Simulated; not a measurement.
# Electron bands of MoSe₂

Three layers of MoSe₂; a = 3.288 Å in the plane. These bands were calculated with the PBE functional and spin–orbit coupling (a plane-wave cutoff of 650 eV and 12 × 12 × 1 k-points). Dots are the computed points. Zero is the top of the valence band.

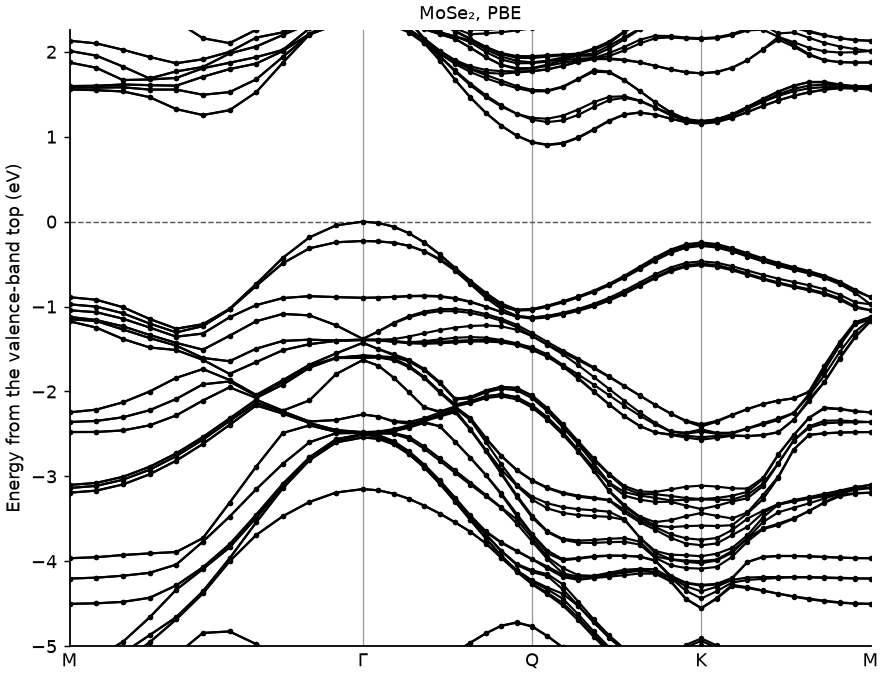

On the lines shown, the highest filled state is at Γ, the lowest empty one between Q and K (about 9 % of the way from Q). That makes an indirect gap of 0.90 eV. Vertical transitions start at 1.40 eV, at K. PBE as a rule gives too small a gap, so the measured one is probably larger.

| point | highest filled (eV) | lowest empty (eV) | difference (eV) |
| --- | --- | --- | --- |
| M | −0.89 | 1.56 | 2.45 |
| Γ | 0.00 | 2.34 | 2.34 |
| Q | −1.03 | 0.93 | 1.96 |
| K | −0.24 | 1.15 | 1.40 |

Some of these levels lie outside the frame of the plot.

Measured cost: 5.6 min on 4 threads of Intel Xeon Platinum 8581C at 2.10GHz (Emerald Rapids), shared host (SCF and bands, PBE+D3(BJ), spin-orbit, MoSe2, 9 atoms, k-mesh 12×12×1, cutoff 650 eV).
